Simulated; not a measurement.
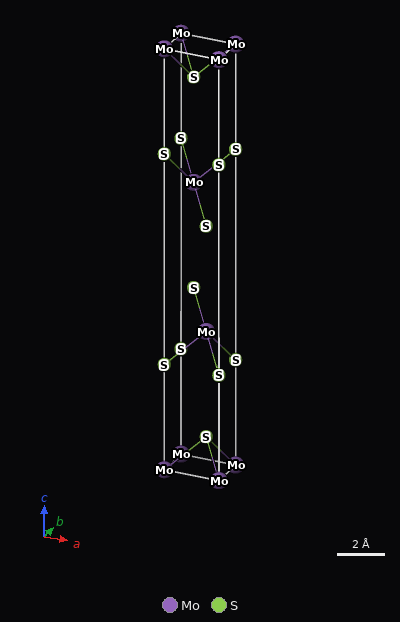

**Figure 1.** The structure (ball-and-stick view of the cell 3 times as large as that of the calculation, set on its symmetry axes, seen slightly off an axis). An atom can appear more than once, as a periodic image. Near neighbours in the periodic cell (some may lie outside the picture): Mo has 6 S at 2.39 Å; S has 3 Mo at 2.39 Å.

## Single-point calculation, with input and output: MoS2

System: MoS2 (3 atoms in the cell).
Method: DFT PBEsol, scalar-relativistic, plane waves, PAW, spin-polarised.

The structure derives from an entry of the Crystallography Open Database. Figures and captions count atoms from 1; the log counts them from 0 in places.

### Input file
```yaml
crystal:
  lattice:
    - [1.5855007458, 0.9153892824, 6.115]
    - [-1.5855007458, 0.9153892824, 6.115]
    - [0.0, -1.8307785648, 6.115]
  atoms:
    - { symbol: Mo, position: [0.0, 0.0, 0.0], spin: 1.0 }
    - { symbol: S, position: [0.75, 0.75, 0.75] }
    - { symbol: S, position: [0.25, 0.25, 0.25] }
basis:
  ecutwfc: 420
kpoints:
  mp_grid: { grid: [6, 6, 6] }
hamiltonian:
  xc: pbesol
scf:
  occupations: { method: gaussian, width: 0.1 }
  lower_state_search: "off"
output:
  forces: true
  stress: true
  eigenvalues: true
  populations: true
magnetization:
  spin_polarized: true
```

Launched with:
```bash
dft run input.yaml --threads 2 --pin off --max-ram 5120MiB --backend cpu --events-out ev --progress --plain --runs-dir out
```

### What the program printed
```
basis.fft_grid_basis auto: the FFT boxes are laid along the combinations [[1, 0, -1], [0, 1, -1], [0, 0, 1]] of the cell's own vectors, 3.171, 3.171 and 6.383 Å long. The dense box has 24×24×45 points. Along the cell's own vectors, as sized, it would have 45×45×45, 3.52 times as many. Of the 12 symmetry operations that the crystal satisfies within crystal.symmetry.tolerance (time reversal apart; of a slab, those that keep its plane) the dense box along the cell's own vectors carries 12, and the one as laid loses 8 of those. basis.fft_grid_basis: typed keeps the cell's own vectors: state it where this run's energies or levels are differenced outside the engine with another run's, or held beside a run that keeps those vectors.
Engine: dft, x86_64-unknown-linux-gnu
Pseudopotentials: kind: paw
Pseudopotential: Mo, paw, valence charge 14, recommended cutoff 420 eV (normal), Mo.paw
Pseudopotential: S, paw, valence charge 6, recommended cutoff 420 eV (normal), S.paw
Functional definition: PBEsol
  exchange = pbesol_x
  correlation = pbesol_c
Crystal: 3 atoms, lattice volume = 53.250 Å³
Basis set: ecut = 420 eV, 1023 PW (Γ), FFT grids on a1−a3, a2−a3, a3, exchange–correlation on 48×48×90 points (8 copies of the dense FFT grid, shifted against one another)
Bands: 18, of which v1, the nominal top of the filled ones, is band 13 counted from 1 (12 counted from 0)
Symmetry: 12 space group operations
Space group: R-3m (ITA 166), of the structure as read, at distance tolerance 3.8e-5 Å
Magnetic group: BNS 166.97 (UNI 1327), of the structure as read, at distance tolerance 3.8e-5 Å
k-points: 32 of 216
Non-local potential: Mo, projectors of the file, l = 0: 3, l = 1: 2, l = 2: 2, l = 3: 1
Non-local potential: S, projectors of the file, l = 0: 2, l = 1: 2, l = 2: 2
PAW form: soft (Blöchl's): semilocal exchange-correlation on the pseudo side does not see the compensation charge
PAW frozen core: Mo, regenerated for the run's functional, and the local potential with it (the file was generated under x = pbe(κ = 0.804, μ = 0.2195149727645171), c = pbe(β = 0.06672455060314922))
PAW frozen core: S, regenerated for the run's functional, and the local potential with it (the file was generated under x = pbe(κ = 0.804, μ = 0.2195149727645171), c = pbe(β = 0.06672455060314922))
PAW one-centre angular grid: Mo, 590 points (default); XC on 64 Gauss nodes
PAW one-centre angular grid: S, 110 points (default); XC on 64 Gauss nodes
Initial density: superposition of atomic densities (chi_scale 0.1, normalization cell)
Starting moments: Σ|m| = 1 μB on 1 of 3 sites
Initial wavefunctions: pseudopotential atomic-orbital guess
Functional: x = pbesol(κ = 0.804, μ = 0.12345679012345678), c = pbesol(β = 0.046)
SCF iter   1: F=—  HF=-6670.725702 eV  |F-HF|=—  |Δ(HF+E_count)|=         —  Δρ=6.60e-2 (↑6.60e-2 ↓3.16e-2)  dr2=6.58e0  dr2_m=3.47e-1  M=0.089 μB ∫|m|=0.231 μB  β_m=0.30  ethr=3.10e-3  ⟨swp⟩=5.5  Hψ=6210  notcnv=0
preconditioner: auto → Kerker (q_TF=auto, 2.421 Å⁻¹)  [metal: Δε(μ)=0.084 eV  Ē_g=9.721 eV  σ=0.100 eV  W_gap=0.42  n_scr=16 (ndim 8)  ℏωp=21.6 eV  f_vac=0.002  D(μ)=0.68/eV (n_scr^D=2)]
spin=Collinear: Kerker preconditioning applied to the charge; magnetization (m = ρ↑ − ρ↓) channel mixes plain (no charge-response kernel on spin).
SCF iter   2: F=—  HF=-6669.654325 eV  |F-HF|=—  |Δ(HF+E_count)|=    1.07e0  Δρ=3.88e-2 (↑3.88e-2 ↓1.99e-2)  dr2=1.48e0  dr2_m=1.87e-1  M=0.035 μB ∫|m|=0.199 μB  β_m=0.30  ethr=3.10e-3  ⟨swp⟩=3.1  Hψ=2650  notcnv=0  defer=47
preconditioner: auto → none  [insulator: Δε(μ)=0.149 eV  Ē_g=9.326 eV  σ=0.100 eV  W_gap=0.65  n_scr=16 (ndim 8)  ℏωp=21.6 eV  f_vac=0.002  D(μ)=0.37/eV (n_scr^D=2)  ε∞_Penn≈6.4]
SCF iter   3: F=—  HF=-6669.321833 eV  |F-HF|=—  |Δ(HF+E_count)|=   3.32e-1  Δρ=1.80e-2 (↑1.80e-2 ↓1.44e-2)  dr2=1.12e-1  dr2_m=9.71e-2  M=0.027 μB ∫|m|=0.172 μB  β_m=0.30  ethr=3.10e-3  ⟨swp⟩=2.1  Hψ=1893  notcnv=0  defer=47
SCF iter   4: F=—  HF=-6669.325196 eV  |F-HF|=—  |Δ(HF+E_count)|=   3.36e-3  Δρ=1.26e-2 (↑9.84e-3 ↓1.26e-2)  dr2=2.26e-2  dr2_m=5.21e-2  M=0.023 μB ∫|m|=0.140 μB  β_m=0.30  ethr=4.31e-4  ⟨swp⟩=1.9  Hψ=1852  notcnv=0  defer=45
SCF iter   5: F=—  HF=-6669.335546 eV  |F-HF|=—  |Δ(HF+E_count)|=   1.04e-2  Δρ=8.99e-3 (↑8.99e-3 ↓6.62e-3)  dr2=1.22e-2  dr2_m=2.91e-2  M=0.017 μB ∫|m|=0.111 μB  β_m=0.30  ethr=8.70e-5  ⟨swp⟩=2.4  Hψ=1953  notcnv=0  defer=45
SCF iter   6: F=—  HF=-6669.339423 eV  |F-HF|=—  |Δ(HF+E_count)|=   3.88e-3  Δρ=6.36e-3 (↑5.15e-3 ↓6.36e-3)  dr2=1.98e-3  dr2_m=1.61e-2  M=0.011 μB ∫|m|=0.091 μB  β_m=0.30  ethr=4.68e-5  ⟨swp⟩=2.4  Hψ=1554  notcnv=0  defer=45
SCF iter   7: F=—  HF=-6669.342282 eV  |F-HF|=—  |Δ(HF+E_count)|=   2.86e-3  Δρ=4.35e-3 (↑4.35e-3 ↓4.29e-3)  dr2=1.10e-5  dr2_m=9.10e-3  M=0.008 μB ∫|m|=0.073 μB  β_m=0.30  ethr=7.63e-6  ⟨swp⟩=1.7  Hψ=1390  notcnv=0  defer=45
Mixer restart at iter 7: flushing history
spin-set hold released at iteration 7 (site moments contracting): the magnetisation degrees of freedom join the quasi-Newton model from the next iteration; the mixer history was flushed
SCF iter   8: F=—  HF=-6669.344062 eV  |F-HF|=—  |Δ(HF+E_count)|=   1.78e-3  Δρ=3.28e-3 (↑3.22e-3 ↓3.28e-3)  dr2=1.01e-5  dr2_m=5.16e-3  M=0.005 μB ∫|m|=0.059 μB  β_m=0.65  ethr=4.21e-8  ⟨swp⟩=3.0  Hψ=2284  notcnv=0  defer=45
SCF iter   9: F=—  HF=-6669.347157 eV  |F-HF|=—  |Δ(HF+E_count)|=   3.09e-3  Δρ=1.00e-3 (↑1.00e-3 ↓5.74e-4)  dr2=4.02e-3  dr2_m=3.45e-5  M=-0.001 μB ∫|m|=0.010 μB  β_m=0.42  ethr=3.87e-8  ⟨swp⟩=3.7  Hψ=2706  notcnv=0  defer=45
SCF iter  10: F=—  HF=-6669.346608 eV  |F-HF|=—  |Δ(HF+E_count)|=   5.49e-4  Δρ=3.04e-4 (↑2.66e-4 ↓3.04e-4)  dr2=8.73e-6  dr2_m=3.89e-5  M=-0.001 μB ∫|m|=0.011 μB  β_m=0.71  ethr=3.87e-8  ⟨swp⟩=3.3  Hψ=2541  notcnv=0  defer=45
SCF iter  11: F=—  HF=-6669.346650 eV  |F-HF|=—  |Δ(HF+E_count)|=   4.18e-5  Δρ=1.43e-4 (↑1.31e-4 ↓1.43e-4)  dr2=3.52e-7  dr2_m=9.20e-6  M=-0.001 μB ∫|m|=0.005 μB  β_m=0.85  ethr=3.36e-8  ⟨swp⟩=2.0  Hψ=1844  notcnv=0  defer=45
iter 12 did not close the SCF: its close was put off for a magnetic moment that had not settled (scf_convergence_deferred on its scf_iter line)
SCF iter  12: F=-6669.346663 eV  HF=-6669.346663 eV  |F-HF|=2.17e-8  |Δ(HF+E_count)|=   1.37e-5  Δρ=1.30e-5 (↑1.30e-5 ↓1.09e-5)  dr2=8.78e-8  dr2_m=4.36e-8  M=-0.000 μB ∫|m|=0.000 μB  β_m=0.82  ethr=3.85e-10  ⟨swp⟩=10.7  Hψ=6588  notcnv=0
iter 13 did not close the SCF: its close was put off for a magnetic moment that had not settled (scf_convergence_deferred on its scf_iter line)
SCF iter  13: F=-6669.346663 eV  HF=-6669.346663 eV  |F-HF|=2.28e-9  |Δ(HF+E_count)|=   2.28e-8  Δρ=3.62e-6 (↑3.62e-6 ↓3.62e-6)  dr2=5.37e-9  dr2_m=5.49e-9  M=-0.000 μB ∫|m|=0.000 μB  β_m=0.87  ethr=3.38e-10  ⟨swp⟩=2.2  Hψ=4155  notcnv=0
iter 14 did not close the SCF: its close was put off for a magnetic moment that had not settled (scf_convergence_deferred on its scf_iter line)
SCF iter  14: F=-6669.346663 eV  HF=-6669.346663 eV  |F-HF|=4.63e-9  |Δ(HF+E_count)|=   8.53e-9  Δρ=1.49e-6 (↑1.14e-6 ↓1.49e-6)  dr2=5.78e-9  dr2_m=2.02e-10  M=-0.000 μB ∫|m|=0.000 μB  β_m=0.68  ethr=2.07e-11  ⟨swp⟩=1.9  Hψ=3700  notcnv=0
iter 15 did not close the SCF: its close was put off for a magnetic moment that had not settled (scf_convergence_deferred on its scf_iter line)
SCF iter  15: F=-6669.346663 eV  HF=-6669.346663 eV  |F-HF|=3.37e-11  |Δ(HF+E_count)|=   1.67e-9  Δρ=2.76e-7 (↑2.76e-7 ↓2.68e-7)  dr2=8.13e-12  dr2_m=3.45e-11  M=-0.000 μB ∫|m|=0.000 μB  β_m=0.83  ethr=2.07e-11  ⟨swp⟩=1.8  Hψ=3243  notcnv=0
SCF iter  16: F=-6669.346663 eV  HF=-6669.346663 eV  |F-HF|=2.73e-12  |Δ(HF+E_count)|=  5.37e-11  Δρ=6.91e-8 (↑5.66e-8 ↓6.91e-8)  dr2=6.00e-13  dr2_m=1.81e-12  M=-0.000 μB ∫|m|=0.000 μB  ethr=1.00e-12  ⟨swp⟩=1.0  Hψ=3075  notcnv=0
WARN: the starting moments were not kept: the SCF closed with an absolute magnetisation of 1.5e-6 μB, where they sum to 1 μB in size (1 site). That is at most 0.1 of that sum. Measured as dr2_m measures the in/out step, that magnetisation stands 3.3e-13 eV from none, at or under the dr2_threshold of 1.0e-7 eV: it is no larger than a step whose dr2_m would equal this threshold. The system may hold no moment; this SCF shows only that its start led to no more than that. To try another start: raise the starting moments (crystal.atoms[].spin, magnetization.per_species, magnetization.initial_magnetization, or on a non-collinear deck that types none of these the spinor_matrix: blocks that start its atoms; where the total moment is fixed, keep their sum and leave initial_magnetization as it is; typed ones take the place of any that the run laid by itself, positive ones on a crystal's lanthanoids without a Hubbard term where scf.initial_density.shell_occupations: [] is typed) or, if the notice of its spin-set hold's release reads "site moments contracting" or "site moments show no strong build", lengthen the hold (scf.mixing.spin_hold: { on: { confirm: 4 } }). Each may lead to a state that holds a moment. A second SCF, from the converged charge density, with the starting moments and any scf.initial_density.shell_occupations laid on it anew, would have followed, and was not run: the deck does not ask for one (magnetization.retry_lost_moments is false, the default). To let it run, set magnetization.retry_lost_moments: true and run the deck again, where that key's refused combinations let it; where memory then withholds it, that run's warning says so.
SCF 1 converged in 16 iterations: F = -6669.346663 eV  dr2 = 6.00e-13
  greatest PAW one-centre occupation: 0.999 electrons in one spin orbital (limit 2), on the Mo atom at site 0 (counted from 0), in its partial waves of l = 0
```

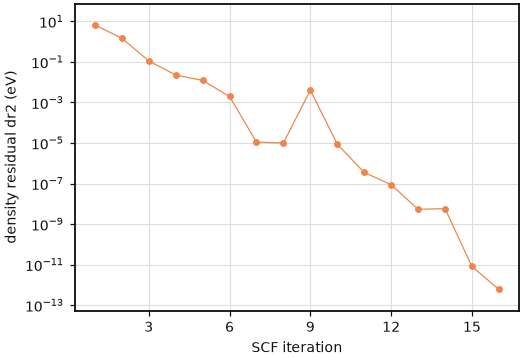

**Figure 2.** Convergence of the self-consistent field: density residual dr2 against the SCF iteration. The residual comes down, with one marked jump up, by a factor of about 400, at step 9.

```
SCF converged after 16 iterations
Magnetization: -0.0000 μB (13.0000 up, 13.0000 down)
Absolute magnetization: 0.0000 μB (∫|ρ↑−ρ↓|, with the PAW one-centre terms)
Spin contamination: 0.0000 ħ² per cell (⟨S²⟩ above its minimum at these occupations)
Per-site moments (μB) at R_I (Å): [(-1.4646806343756608e-7, 0.9838645337942392), (8.114259163488502e-8, 0.9838645337942392), (8.114259164267197e-8, 0.9838645337942398)]
Free energy (F): -6669.346663 eV
Harris-Foulkes:  -6669.346663 eV  (|F-HF|=2.73e-12)
Internal energy: -6669.343359 eV  (E = F + TS)
E sigma→0 (E₀):  -6669.345011 eV
Entropy (-TS):   -0.003304 eV (-1.101 meV/atom)
Fermi energy:    10.952589 eV
--- Per-component energies (eV) ---
  E_band       = -156.928166
  E_kinetic    = 657.389384
  E_local      = -1979.643267  (includes V_loc(G=0)·N_el)
  E_nonlocal   = 201.747741
  E_hartree    = 761.591778
  E_xc         = -375.786237
  E_vxc        = -404.723404  (∫ρ·V_xc dr)
  E_paw        = -4312.036397  (= ΣΔE_a)
  E_vpaw       = -154.882184  (= ΣTr[D̂ρ^β])
  E_aug_tail   = 0.000035  (compensation charges beyond the density's cutoff)
  E_ewald      = -1622.939595
  E_core_change = 0.333198  (= ΣΔE_core)
  E_smearing   = -0.003304  (= −TS)
  E_closure    = -0.000000  (closes the sum)
  Σ components = -6669.346663   (vs F -6669.346663, Δ=0.00e0)
--- Forces (eV/Å), atoms counted from 1 ---
  atom   1  Mo     0.00000000     0.00000000    -0.00000000
  atom   2  S      0.00000000    -0.00000000     0.70630169
  atom   3  S      0.00000000     0.00000000    -0.70630169
  max |Σ_I F_I| component: 1.64e-32 eV/Å
--- Stress (GPa, compression-positive) ---
        1.368046       0.000000       0.000000
        0.000000       1.368046       0.000000
        0.000000       0.000000       5.817882
  P = ⅓ Tr σ = 2.8513 GPa (28.513 kbar)
--- Band table (eV; the first three rows and the last of 64) ---
  k-point 0 ↑: bands = ["-50.5956", "-24.7011", "-24.6107", "-24.6107", "-4.0691", "-2.4072", "3.9999", "6.8864", "6.8864", "9.3606", "9.8455", "10.0489", "10.0489", "10.8965", "10.8965", "14.5106", "14.5106", "17.0968"]
  k-point 1 ↑: bands = ["-50.5855", "-24.7131", "-24.6803", "-24.6339", "-3.6237", "-2.3336", "4.5479", "6.1379", "7.0843", "8.1161", "9.1834", "9.4863", "9.9190", "11.3025", "11.7679", "13.7949", "14.3042", "18.4310"]
  k-point 2 ↑: bands = ["-50.5651", "-24.9127", "-24.6800", "-24.6390", "-2.6814", "-2.0191", "5.0009", "5.4661", "6.3762", "6.9773", "8.3359", "9.1970", "9.3268", "12.0644", "12.3086", "14.4118", "14.6206", "17.4725"]
  k-point 31 ↓: bands = ["-50.5956", "-24.7012", "-24.6107", "-24.6107", "-3.8126", "-2.8277", "5.0016", "6.9030", "6.9030", "7.1943", "10.0595", "10.0595", "10.7939", "10.7939", "11.0679", "14.6270", "14.6270", "17.0084"]
--- Löwdin populations: 3 sites ---
  site symbol       q [e]    m [muB]
     0     Mo     13.6823    -0.0000
     1      S      6.0558     0.0000
     2      S      6.0558     0.0000
  spilling = 0.007930 (of n_electrons = 26.000000)
```

### File populations.tsv
```
# site	symbol	l	j	q_up	q_dn
# orbitals = lowdin
# n_electrons = 26.000000
# spilling = 0.007930
0	Mo	0_4S	-	0.982283	0.982283
0	Mo	0_5S	-	0.257434	0.257434
0	Mo	1_4P	-	2.997505	2.997505
0	Mo	2_4D	-	2.603918	2.603918
1	S	0_3S	-	0.882578	0.882578
1	S	1_3P	-	2.145308	2.145308
2	S	0_3S	-	0.882578	0.882578
2	S	1_3P	-	2.145308	2.145308
```

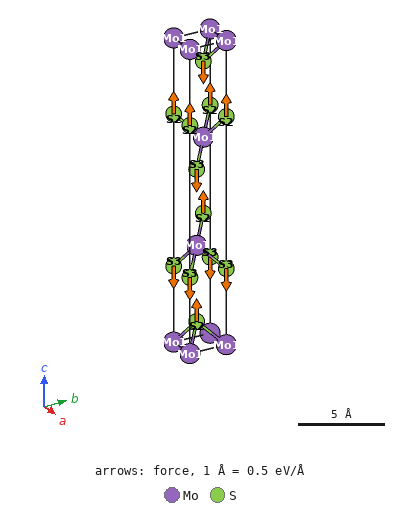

**Figure 3.** Forces on the atoms as orange arrows (ball-and-stick view of the cell 3 times as large as that of the calculation, set on its symmetry axes, seen slightly off an axis; atoms are numbered from 1 in the order of the input). The largest act on S2, S3 (0.71 eV/Å). The geometry is not a stationary point of this energy.

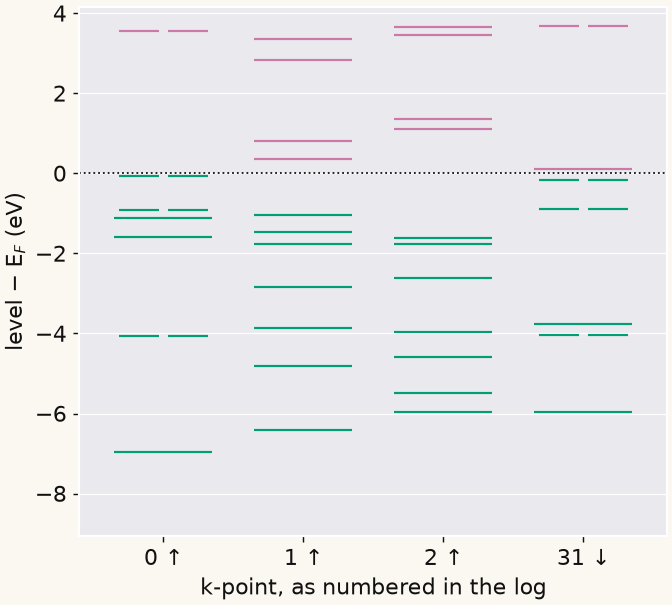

**Figure 4.** Kohn–Sham levels near the Fermi level (dotted) at the few k-points that the log prints; levels within 0.02 eV of each other stand side by side. The system is metallic on the full mesh.

### Key numbers

| quantity | value |
| --- | --- |
| outcome | converged |
| space group (tolerance 0.01 Å) | R-3m (166) |
| electrons treated | 26 |
| free energy | −6669.3467 eV |
| Fermi energy | 10.953 eV |
| gap on the k-point mesh | none (metallic) |
| net moment of the cell | 0.00 μB |
| integrated absolute moment | 0.00 μB |
| pressure | 2.85 GPa |
| largest force (length of the vector) | 0.706 eV/Å |
| hardware | 2 threads of AMD EPYC (Zen 5), 32 GiB of memory available, shared host |
| wall time | 1.3 s (CPU time 2.4 s) |
| peak memory | 0.41 GiB |

### Notes

The program warns: some starting moments were not kept.
